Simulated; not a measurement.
# AlGaH (quartet): PBE, BLYP, r2SCAN, B97M-V, PBE0, B3LYP over vertical spin and charge gaps, def2-QZVPP

How well do these functionals follow the top wave-function level for AlGaH (quartet) over vertical spin and charge gaps?

Computed with an electronic-structure code, Gaussian basis. Level: def2-QZVPP, all electrons in the functionals.

Plan: PBE, BLYP, r2SCAN, B97M-V, PBE0, B3LYP, at charge 0, quartet; charge 0, doublet; charge 0, sextet; charge 1, triplet; charge 1, quintet.

10 further runs of the same task are left out: 10 set aside as unsound or not needed. Runs told in other sessions of the task aren't counted.

## Step 1: The system

The geometry is a PBE0/def2-TZVP stationary point (not a proven minimum). No spin-orbit coupling is included. The filled d shell of Ga may be among the frozen orbitals whatever the setting's name suggests.

3 atoms, charge 0, spin multiplicity 4.

Atoms are counted from 1 here; the program's logs count them from 0.

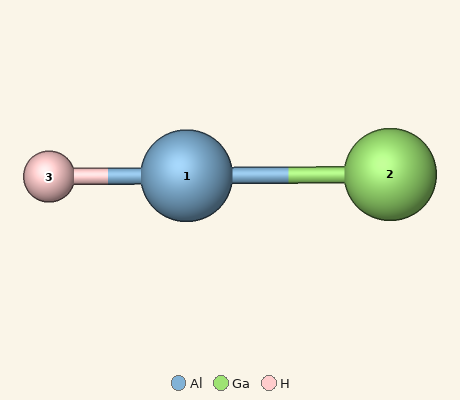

The structure; aluminium light blue, gallium green, hydrogen pink; atoms are numbered from 1 in the order of the file.

As a file:

```
Al    0.0000    0.0000    0.2539
Ga    0.0000    0.0000   -2.0897
H     0.0000    0.0000    1.8358
```

No dispersion term is added; B97M-V holds VV10 nonlocal correlation. B3LYP takes the VWN-RPA correlation.

The geometry shown and the zero of energy belong to the point charge 0, quartet. The yardstick, RCCSD(T), and other wave-function levels (R restricted, U unrestricted, valence and pair active spaces) come from earlier runs.

## Step 2: PBE, charge 0, quartet

in.yaml reads:

```yaml
crystal:
  periodic: [false, false, false]
  atoms:
    - {symbol: Al, position_ang: [0.000000, 0.000000, 0.253900]}
    - {symbol: Ga, position_ang: [0.000000, 0.000000, -2.089700]}
    - {symbol: H, position_ang: [0.000000, 0.000000, 1.835800]}
basis:
  gaussian: {orbitals: "def2-QZVPP.json"}
magnetization: {spin_polarized: true, initial_magnetization: 3}
hamiltonian: {xc: {name: PBE}}
output: {orbitals: {seedname: orbitals}}
```

Command:

```console
$ dft run in.yaml --threads 1 --pin off --events-out ev --progress --plain --max-ram 2393MiB
```

What it wrote, cut to the lines that bear on the results:

```text
Functional definition: PBE
  name "PBE"
  cite "Perdew, Burke & Ernzerhof, Phys. Rev. Lett. 77, 3865 (1996) doi:10.1103/PhysRevLett.77.3865"
  parent pbe
[...]
921 factors; their error is unknown
[...]
mean field -58978.69376120 eV, -2167.4270185296 hartree, gradient 7.0e-5 eV, S^2 3.752792; 0 other end points of the search recorded, 0 dependent functions left out
reference -58978.69380999 eV, -2167.4270203228 hartree; 24, 21 occupied and 165, 168 virtual orbitals, 921 factors
Total energy: -58978.69380999 eV, -2167.4270203228 hartree
```

Wall time 2.4 s (1 thread of Intel Xeon 6975P-C, shared host).

From the report: ⟨S²⟩ of the determinant 3.753 (pure quartet: 3.75).

## Step 3: PBE, charge 0, doublet

Changes to in.yaml since step 2:

```diff
@@ -8,3 +8,3 @@
   gaussian: {orbitals: "def2-QZVPP.json"}
-magnetization: {spin_polarized: true, initial_magnetization: 3}
+magnetization: {spin_polarized: true, initial_magnetization: 1}
 hamiltonian: {xc: {name: PBE}}
```

The command is unchanged.

What it wrote, cut to the lines that bear on the results:

```text
Functional definition: PBE
  name "PBE"
  cite "Perdew, Burke & Ernzerhof, Phys. Rev. Lett. 77, 3865 (1996) doi:10.1103/PhysRevLett.77.3865"
  parent pbe
[...]
921 factors; their error is unknown
[...]
mean field -58979.01461637 eV, -2167.4388097395 hartree, gradient 1.1e-5 eV, S^2 0.880378; 15 other end points of the search recorded, 0 dependent functions left out
reference -58979.01466153 eV, -2167.4388113992 hartree; 23, 22 occupied and 166, 167 virtual orbitals, 921 factors
Total energy: -58979.01466153 eV, -2167.4388113992 hartree
```

Run time: 25 s. Hardware: 1 thread of Intel Xeon 6975P-C, shared host; peak memory 0.48 GiB.

From the report: ⟨S²⟩ of the determinant 0.880 (pure doublet: 0.75).

From charge 0, quartet: -0.321 eV.

## Step 4: PBE, charge 0, sextet

Changes to in.yaml since step 3:

```diff
@@ -8,3 +8,3 @@
   gaussian: {orbitals: "def2-QZVPP.json"}
-magnetization: {spin_polarized: true, initial_magnetization: 1}
+magnetization: {spin_polarized: true, initial_magnetization: 5}
 hamiltonian: {xc: {name: PBE}}
```

Same command.

What it wrote, cut to the lines that bear on the results:

```text
Functional definition: PBE
  name "PBE"
  cite "Perdew, Burke & Ernzerhof, Phys. Rev. Lett. 77, 3865 (1996) doi:10.1103/PhysRevLett.77.3865"
  parent pbe
[...]
921 factors; their error is unknown
[...]
mean field -58972.27607580 eV, -2167.1911729413 hartree, gradient 1.1e-5 eV, S^2 8.752411; 10 other end points of the search recorded, 0 dependent functions left out
reference -58972.27612228 eV, -2167.1911746493 hartree; 25, 20 occupied and 164, 169 virtual orbitals, 921 factors
Total energy: -58972.27612228 eV, -2167.1911746493 hartree
```

It took 27 s on 1 thread of Intel Xeon 6975P-C, shared host; peak memory 0.47 GiB.

From the report: ⟨S²⟩ of the determinant 8.752 (pure sextet: 8.75).

From charge 0, quartet: +6.418 eV.

## Step 5: PBE, charge 1, triplet

Changes to in.yaml since step 4:

```diff
@@ -8,3 +8,4 @@
   gaussian: {orbitals: "def2-QZVPP.json"}
-magnetization: {spin_polarized: true, initial_magnetization: 5}
+total_charge: 1
+magnetization: {spin_polarized: true, initial_magnetization: 2}
 hamiltonian: {xc: {name: PBE}}
```

The command is unchanged.

What it wrote, cut to the lines that bear on the results:

```text
Functional definition: PBE
  name "PBE"
  cite "Perdew, Burke & Ernzerhof, Phys. Rev. Lett. 77, 3865 (1996) doi:10.1103/PhysRevLett.77.3865"
  parent pbe
[...]
921 factors; their error is unknown
[...]
mean field -58971.64628597 eV, -2167.1680285921 hartree, gradient 2.0e-5 eV, S^2 2.003736; 1 other end points of the search recorded, 0 dependent functions left out
reference -58971.64633849 eV, -2167.1680305219 hartree; 23, 21 occupied and 166, 168 virtual orbitals, 921 factors
Total energy: -58971.64633849 eV, -2167.1680305219 hartree
```

Wall time 4 s (1 thread of Intel Xeon 6975P-C, shared host); peak memory 0.39 GiB.

From the report: ⟨S²⟩ of the determinant 2.004 (pure triplet: 2.00).

From charge 0, quartet: +7.047 eV.

## Step 6: PBE, charge 1, quintet

Changes to in.yaml since step 5:

```diff
@@ -9,3 +9,3 @@
 total_charge: 1
-magnetization: {spin_polarized: true, initial_magnetization: 2}
+magnetization: {spin_polarized: true, initial_magnetization: 4}
 hamiltonian: {xc: {name: PBE}}
```

The command is unchanged.

What it wrote, cut to the lines that bear on the results:

```text
Functional definition: PBE
  name "PBE"
  cite "Perdew, Burke & Ernzerhof, Phys. Rev. Lett. 77, 3865 (1996) doi:10.1103/PhysRevLett.77.3865"
  parent pbe
[...]
921 factors; their error is unknown
[...]
mean field -58967.26636863 eV, -2167.0070695985 hartree, gradient 7.8e-5 eV, S^2 6.003024; 3 other end points of the search recorded, 0 dependent functions left out
reference -58967.26642378 eV, -2167.0070716253 hartree; 24, 20 occupied and 165, 169 virtual orbitals, 921 factors
Total energy: -58967.26642378 eV, -2167.0070716253 hartree
```

It took 5.5 s on 1 thread of Intel Xeon 6975P-C, shared host.

From the report: ⟨S²⟩ of the determinant 6.003 (pure quintet: 6.00).

From charge 0, quartet: +11.427 eV.

## Step 7: BLYP, charge 0, quartet

Changes to in.yaml since step 6:

```diff
@@ -8,5 +8,3 @@
   gaussian: {orbitals: "def2-QZVPP.json"}
-total_charge: 1
-magnetization: {spin_polarized: true, initial_magnetization: 4}
-hamiltonian: {xc: {name: PBE}}
-output: {orbitals: {seedname: orbitals}}
+magnetization: {spin_polarized: true, initial_magnetization: 3}
+hamiltonian: {xc: {name: BLYP}}
```

The command is unchanged.

What it wrote, cut to the lines that bear on the results:

```text
Functional definition: BLYP
  name "BLYP"
  cite "Becke, Phys. Rev. A 38, 3098 (1988) doi:10.1103/PhysRevA.38.3098"
  cite "Lee, Yang & Parr, Phys. Rev. B 37, 785 (1988) doi:10.1103/PhysRevB.37.785"
[...]
921 factors; their error is unknown
[...]
mean field -58992.35940858 eV, -2167.9292218079 hartree, gradient 2.1e-5 eV, S^2 3.751866; 0 other end points of the search recorded, 0 dependent functions left out
reference -58992.35968739 eV, -2167.9292320540 hartree; 24, 21 occupied and 165, 168 virtual orbitals, 921 factors
Total energy: -58992.35968739 eV, -2167.9292320540 hartree
```

It took 2.4 s on 1 thread of Intel Xeon 6975P-C, shared host.

From the report: ⟨S²⟩ of the determinant 3.752 (pure quartet: 3.75).

## Step 8: BLYP, charge 0, doublet

Changes to in.yaml since step 7:

```diff
@@ -8,3 +8,3 @@
   gaussian: {orbitals: "def2-QZVPP.json"}
-magnetization: {spin_polarized: true, initial_magnetization: 3}
+magnetization: {spin_polarized: true, initial_magnetization: 1}
 hamiltonian: {xc: {name: BLYP}}
```

Same command.

What it wrote, cut to the lines that bear on the results:

```text
Functional definition: BLYP
  name "BLYP"
  cite "Becke, Phys. Rev. A 38, 3098 (1988) doi:10.1103/PhysRevA.38.3098"
  cite "Lee, Yang & Parr, Phys. Rev. B 37, 785 (1988) doi:10.1103/PhysRevB.37.785"
[...]
921 factors; their error is unknown
[...]
mean field -58992.93994914 eV, -2167.9505562800 hartree, gradient 8.4e-6 eV, S^2 0.753446; 11 other end points of the search recorded, 0 dependent functions left out
reference -58992.94023198 eV, -2167.9505666740 hartree; 23, 22 occupied and 166, 167 virtual orbitals, 921 factors
Total energy: -58992.94023198 eV, -2167.9505666740 hartree
```

Wall time 23 s (1 thread of Intel Xeon 6975P-C, shared host); peak memory 0.48 GiB.

From the report: ⟨S²⟩ of the determinant 0.753 (pure doublet: 0.75).

From charge 0, quartet: -0.581 eV.

## Step 9: BLYP, charge 0, sextet

Changes to in.yaml since step 8:

```diff
@@ -8,3 +8,3 @@
   gaussian: {orbitals: "def2-QZVPP.json"}
-magnetization: {spin_polarized: true, initial_magnetization: 1}
+magnetization: {spin_polarized: true, initial_magnetization: 5}
 hamiltonian: {xc: {name: BLYP}}
```

Launched as before.

What it wrote, cut to the lines that bear on the results:

```text
Functional definition: BLYP
  name "BLYP"
  cite "Becke, Phys. Rev. A 38, 3098 (1988) doi:10.1103/PhysRevA.38.3098"
  cite "Lee, Yang & Parr, Phys. Rev. B 37, 785 (1988) doi:10.1103/PhysRevB.37.785"
[...]
921 factors; their error is unknown
[...]
mean field -58985.63609433 eV, -2167.6821445664 hartree, gradient 1.5e-5 eV, S^2 8.752336; 6 other end points of the search recorded, 0 dependent functions left out
reference -58985.63636107 eV, -2167.6821543690 hartree; 25, 20 occupied and 164, 169 virtual orbitals, 921 factors
Total energy: -58985.63636107 eV, -2167.6821543690 hartree
```

It took 21 s on 1 thread of Intel Xeon 6975P-C, shared host; peak memory 0.47 GiB.

From the report: ⟨S²⟩ of the determinant 8.752 (pure sextet: 8.75).

From charge 0, quartet: +6.723 eV.

## Step 10: BLYP, charge 1, triplet

Changes to in.yaml since step 9:

```diff
@@ -8,3 +8,4 @@
   gaussian: {orbitals: "def2-QZVPP.json"}
-magnetization: {spin_polarized: true, initial_magnetization: 5}
+total_charge: 1
+magnetization: {spin_polarized: true, initial_magnetization: 2}
 hamiltonian: {xc: {name: BLYP}}
```

The command is unchanged.

What it wrote, cut to the lines that bear on the results:

```text
Functional definition: BLYP
  name "BLYP"
  cite "Becke, Phys. Rev. A 38, 3098 (1988) doi:10.1103/PhysRevA.38.3098"
  cite "Lee, Yang & Parr, Phys. Rev. B 37, 785 (1988) doi:10.1103/PhysRevB.37.785"
[...]
921 factors; their error is unknown
[...]
mean field -58985.60163358 eV, -2167.6808781573 hartree, gradient 2.3e-5 eV, S^2 2.003267; 1 other end points of the search recorded, 0 dependent functions left out
reference -58985.60193424 eV, -2167.6808892064 hartree; 23, 21 occupied and 166, 168 virtual orbitals, 921 factors
Total energy: -58985.60193424 eV, -2167.6808892064 hartree
```

Wall time 4.3 s (1 thread of Intel Xeon 6975P-C, shared host); peak memory 0.39 GiB.

From the report: ⟨S²⟩ of the determinant 2.003 (pure triplet: 2.00).

From charge 0, quartet: +6.758 eV.

## Step 11: BLYP, charge 1, quintet

Changes to in.yaml since step 10:

```diff
@@ -9,3 +9,3 @@
 total_charge: 1
-magnetization: {spin_polarized: true, initial_magnetization: 2}
+magnetization: {spin_polarized: true, initial_magnetization: 4}
 hamiltonian: {xc: {name: BLYP}}
```

The command is unchanged.

What it wrote, cut to the lines that bear on the results:

```text
Functional definition: BLYP
  name "BLYP"
  cite "Becke, Phys. Rev. A 38, 3098 (1988) doi:10.1103/PhysRevA.38.3098"
  cite "Lee, Yang & Parr, Phys. Rev. B 37, 785 (1988) doi:10.1103/PhysRevB.37.785"
[...]
921 factors; their error is unknown
[...]
mean field -58980.91996961 eV, -2167.5088301797 hartree, gradient 3.9e-5 eV, S^2 6.002979; 1 other end points of the search recorded, 0 dependent functions left out
reference -58980.92026554 eV, -2167.5088410549 hartree; 24, 20 occupied and 165, 169 virtual orbitals, 921 factors
Total energy: -58980.92026554 eV, -2167.5088410549 hartree
```

Run time: 4.9 s. Hardware: 1 thread of Intel Xeon 6975P-C, shared host; peak memory 0.25 GiB.

From the report: ⟨S²⟩ of the determinant 6.003 (pure quintet: 6.00).

From charge 0, quartet: +11.439 eV.

## Step 12: r2SCAN, charge 0, quartet

Changes to in.yaml since step 11:

```diff
@@ -8,4 +8,3 @@
   gaussian: {orbitals: "def2-QZVPP.json"}
-total_charge: 1
-magnetization: {spin_polarized: true, initial_magnetization: 4}
-hamiltonian: {xc: {name: BLYP}}
+magnetization: {spin_polarized: true, initial_magnetization: 3}
+hamiltonian: {xc: {name: r2SCAN}}
```

Launched as before.

What it wrote, cut to the lines that bear on the results:

```text
Functional definition: r2SCAN
  name "r2SCAN"
  cite "Furness, Kaplan, Ning, Perdew & Sun, J. Phys. Chem. Lett. 11, 8208 (2020) doi:10.1021/acs.jpclett.0c02405"
  cite "Furness, Kaplan, Ning, Perdew & Sun, J. Phys. Chem. Lett. 11, 9248 (2020) doi:10.1021/acs.jpclett.0c03077"
  parent r2scan
[...]
921 factors; their error is unknown
[...]
mean field -58989.24475630 eV, -2167.8147604480 hartree, gradient 7.3e-5 eV, S^2 3.760088; 0 other end points of the search recorded, 0 dependent functions left out
reference -58989.24478140 eV, -2167.8147613702 hartree; 24, 21 occupied and 165, 168 virtual orbitals, 921 factors
Total energy: -58989.24478140 eV, -2167.8147613702 hartree
```

Wall time 5.5 s (1 thread of Intel Xeon 6975P-C, shared host); peak memory 0.28 GiB.

From the report: ⟨S²⟩ of the determinant 3.760 (pure quartet: 3.75).

## Step 13: r2SCAN, charge 0, doublet

Changes to in.yaml since step 12:

```diff
@@ -8,3 +8,3 @@
   gaussian: {orbitals: "def2-QZVPP.json"}
-magnetization: {spin_polarized: true, initial_magnetization: 3}
+magnetization: {spin_polarized: true, initial_magnetization: 1}
 hamiltonian: {xc: {name: r2SCAN}}
```

The command is unchanged.

What it wrote, cut to the lines that bear on the results:

```text
Functional definition: r2SCAN
  name "r2SCAN"
  cite "Furness, Kaplan, Ning, Perdew & Sun, J. Phys. Chem. Lett. 11, 8208 (2020) doi:10.1021/acs.jpclett.0c02405"
  cite "Furness, Kaplan, Ning, Perdew & Sun, J. Phys. Chem. Lett. 11, 9248 (2020) doi:10.1021/acs.jpclett.0c03077"
  parent r2scan
[...]
921 factors; their error is unknown
[...]
mean field -58989.42121690 eV, -2167.8212452553 hartree, gradient 1.5e-5 eV, S^2 1.268727; 17 other end points of the search recorded, 0 dependent functions left out
reference -58989.42124169 eV, -2167.8212461664 hartree; 23, 22 occupied and 166, 167 virtual orbitals, 921 factors
Total energy: -58989.42124169 eV, -2167.8212461664 hartree
```

Run time: 47 s. Hardware: 1 thread of Intel Xeon 6975P-C, shared host; peak memory 0.5 GiB.

From the report: ⟨S²⟩ of the determinant 1.269 (pure doublet: 0.75). The determinant of r2SCAN (⟨S²⟩ 1.27) is far from a pure spin state, so its energy mixes those of several spin states; that is harmless only where they are near-degenerate.

From charge 0, quartet: -0.176 eV.

## Step 14: r2SCAN, charge 0, sextet

Changes to in.yaml since step 13:

```diff
@@ -8,3 +8,3 @@
   gaussian: {orbitals: "def2-QZVPP.json"}
-magnetization: {spin_polarized: true, initial_magnetization: 1}
+magnetization: {spin_polarized: true, initial_magnetization: 5}
 hamiltonian: {xc: {name: r2SCAN}}
```

Launched as before.

What it wrote, cut to the lines that bear on the results:

```text
Functional definition: r2SCAN
  name "r2SCAN"
  cite "Furness, Kaplan, Ning, Perdew & Sun, J. Phys. Chem. Lett. 11, 8208 (2020) doi:10.1021/acs.jpclett.0c02405"
  cite "Furness, Kaplan, Ning, Perdew & Sun, J. Phys. Chem. Lett. 11, 9248 (2020) doi:10.1021/acs.jpclett.0c03077"
  parent r2scan
[...]
921 factors; their error is unknown
[...]
mean field -58982.95052925 eV, -2167.5834518700 hartree, gradient 9.6e-6 eV, S^2 8.754972; 11 other end points of the search recorded, 0 dependent functions left out
reference -58982.95055336 eV, -2167.5834527562 hartree; 25, 20 occupied and 164, 169 virtual orbitals, 921 factors
Total energy: -58982.95055336 eV, -2167.5834527562 hartree
```

Run time: 42 s. Hardware: 1 thread of Intel Xeon 6975P-C, shared host; peak memory 0.53 GiB.

From the report: ⟨S²⟩ of the determinant 8.755 (pure sextet: 8.75).

From charge 0, quartet: +6.294 eV.

## Step 15: r2SCAN, charge 1, triplet

Changes to in.yaml since step 14:

```diff
@@ -8,3 +8,4 @@
   gaussian: {orbitals: "def2-QZVPP.json"}
-magnetization: {spin_polarized: true, initial_magnetization: 5}
+total_charge: 1
+magnetization: {spin_polarized: true, initial_magnetization: 2}
 hamiltonian: {xc: {name: r2SCAN}}
```

The command is unchanged.

What it wrote, cut to the lines that bear on the results:

```text
Functional definition: r2SCAN
  name "r2SCAN"
  cite "Furness, Kaplan, Ning, Perdew & Sun, J. Phys. Chem. Lett. 11, 8208 (2020) doi:10.1021/acs.jpclett.0c02405"
  cite "Furness, Kaplan, Ning, Perdew & Sun, J. Phys. Chem. Lett. 11, 9248 (2020) doi:10.1021/acs.jpclett.0c03077"
  parent r2scan
[...]
921 factors; their error is unknown
[...]
mean field -58982.08290978 eV, -2167.5515674429 hartree, gradient 4.8e-5 eV, S^2 2.012233; 1 other end points of the search recorded, 0 dependent functions left out
reference -58982.08293133 eV, -2167.5515682348 hartree; 23, 21 occupied and 166, 168 virtual orbitals, 921 factors
Total energy: -58982.08293133 eV, -2167.5515682348 hartree
```

Wall time 7.5 s (1 thread of Intel Xeon 6975P-C, shared host); peak memory 0.4 GiB.

From the report: ⟨S²⟩ of the determinant 2.012 (pure triplet: 2.00).

From charge 0, quartet: +7.162 eV.

## Step 16: r2SCAN, charge 1, quintet

Changes to in.yaml since step 15:

```diff
@@ -9,3 +9,3 @@
 total_charge: 1
-magnetization: {spin_polarized: true, initial_magnetization: 2}
+magnetization: {spin_polarized: true, initial_magnetization: 4}
 hamiltonian: {xc: {name: r2SCAN}}
```

Launched as before.

What it wrote, cut to the lines that bear on the results:

```text
Functional definition: r2SCAN
  name "r2SCAN"
  cite "Furness, Kaplan, Ning, Perdew & Sun, J. Phys. Chem. Lett. 11, 8208 (2020) doi:10.1021/acs.jpclett.0c02405"
  cite "Furness, Kaplan, Ning, Perdew & Sun, J. Phys. Chem. Lett. 11, 9248 (2020) doi:10.1021/acs.jpclett.0c03077"
  parent r2scan
[...]
921 factors; their error is unknown
[...]
mean field -58977.88979210 eV, -2167.3974732103 hartree, gradient 3.3e-5 eV, S^2 6.007250; 3 other end points of the search recorded, 0 dependent functions left out
reference -58977.88981463 eV, -2167.3974740382 hartree; 24, 20 occupied and 165, 169 virtual orbitals, 921 factors
Total energy: -58977.88981463 eV, -2167.3974740382 hartree
```

Run time: 11 s. Hardware: 1 thread of Intel Xeon 6975P-C, shared host; peak memory 0.28 GiB.

From the report: ⟨S²⟩ of the determinant 6.007 (pure quintet: 6.00).

From charge 0, quartet: +11.355 eV.

## Step 17: B97M-V, charge 0, quartet

Changes to in.yaml since step 16:

```diff
@@ -8,4 +8,3 @@
   gaussian: {orbitals: "def2-QZVPP.json"}
-total_charge: 1
-magnetization: {spin_polarized: true, initial_magnetization: 4}
-hamiltonian: {xc: {name: r2SCAN}}
+magnetization: {spin_polarized: true, initial_magnetization: 3}
+hamiltonian: {xc: {name: B97M-V}}
```

Same command.

What it wrote, cut to the lines that bear on the results:

```text
Functional definition: B97M-V
  name "B97M-V"
  cite "Mardirossian & Head-Gordon, J. Chem. Phys. 142, 074111 (2015) doi:10.1063/1.4907719"
  cite "Becke, J. Chem. Phys. 107, 8554 (1997) doi:10.1063/1.475007"
  cite "Vydrov & Van Voorhis, J. Chem. Phys. 133, 244103 (2010) doi:10.1063/1.3521275"
  # Of w^i u^j: cxij and so on, Table III.
[...]
  gx(w, u) = cx00 + cx01*u + cx02*u^2 + (cx10 + cx11*u)*w
[...]
  gos(w, u) = cos00 + cos01*u + cos03*u^3 + cos10*w + cos32*w^3*u^2
[...]
      + integral(e_c_pw_mod_opposite_spin*gos(b97_w_opposite, b97_u_opposite)) + vv10(b, c)
921 factors; their error is unknown
[...]
mean field -58978.35728167 eV, -2167.4146531349 hartree, gradient 2.2e-5 eV, S^2 3.753731; 0 other end points of the search recorded, 0 dependent functions left out
reference -58978.35734947 eV, -2167.4146556264 hartree; 24, 21 occupied and 165, 168 virtual orbitals, 921 factors
Total energy: -58978.35734947 eV, -2167.4146556264 hartree
```

Wall time 8.5 s (1 thread of Intel Xeon 6975P-C, shared host); peak memory 0.35 GiB.

From the report: ⟨S²⟩ of the determinant 3.754 (pure quartet: 3.75).

## Step 18: B97M-V, charge 0, doublet

Changes to in.yaml since step 17:

```diff
@@ -8,3 +8,3 @@
   gaussian: {orbitals: "def2-QZVPP.json"}
-magnetization: {spin_polarized: true, initial_magnetization: 3}
+magnetization: {spin_polarized: true, initial_magnetization: 1}
 hamiltonian: {xc: {name: B97M-V}}
```

The command is unchanged.

What it wrote, cut to the lines that bear on the results:

```text
Functional definition: B97M-V
  name "B97M-V"
  cite "Mardirossian & Head-Gordon, J. Chem. Phys. 142, 074111 (2015) doi:10.1063/1.4907719"
  cite "Becke, J. Chem. Phys. 107, 8554 (1997) doi:10.1063/1.475007"
  cite "Vydrov & Van Voorhis, J. Chem. Phys. 133, 244103 (2010) doi:10.1063/1.3521275"
  # Of w^i u^j: cxij and so on, Table III.
[...]
  gx(w, u) = cx00 + cx01*u + cx02*u^2 + (cx10 + cx11*u)*w
[...]
  gos(w, u) = cos00 + cos01*u + cos03*u^3 + cos10*w + cos32*w^3*u^2
[...]
      + integral(e_c_pw_mod_opposite_spin*gos(b97_w_opposite, b97_u_opposite)) + vv10(b, c)
921 factors; their error is unknown
[...]
mean field -58978.77946413 eV, -2167.4301680543 hartree, gradient 7.9e-6 eV, S^2 0.756249; 12 other end points of the search recorded, 0 dependent functions left out
reference -58978.77952890 eV, -2167.4301704346 hartree; 23, 22 occupied and 166, 167 virtual orbitals, 921 factors
Total energy: -58978.77952890 eV, -2167.4301704346 hartree
```

It took 1.8 min on 1 thread of Intel Xeon 6975P-C, shared host; peak memory 0.61 GiB.

From the report: ⟨S²⟩ of the determinant 0.756 (pure doublet: 0.75).

From charge 0, quartet: -0.422 eV.

(Continued in part 2 of 2.)
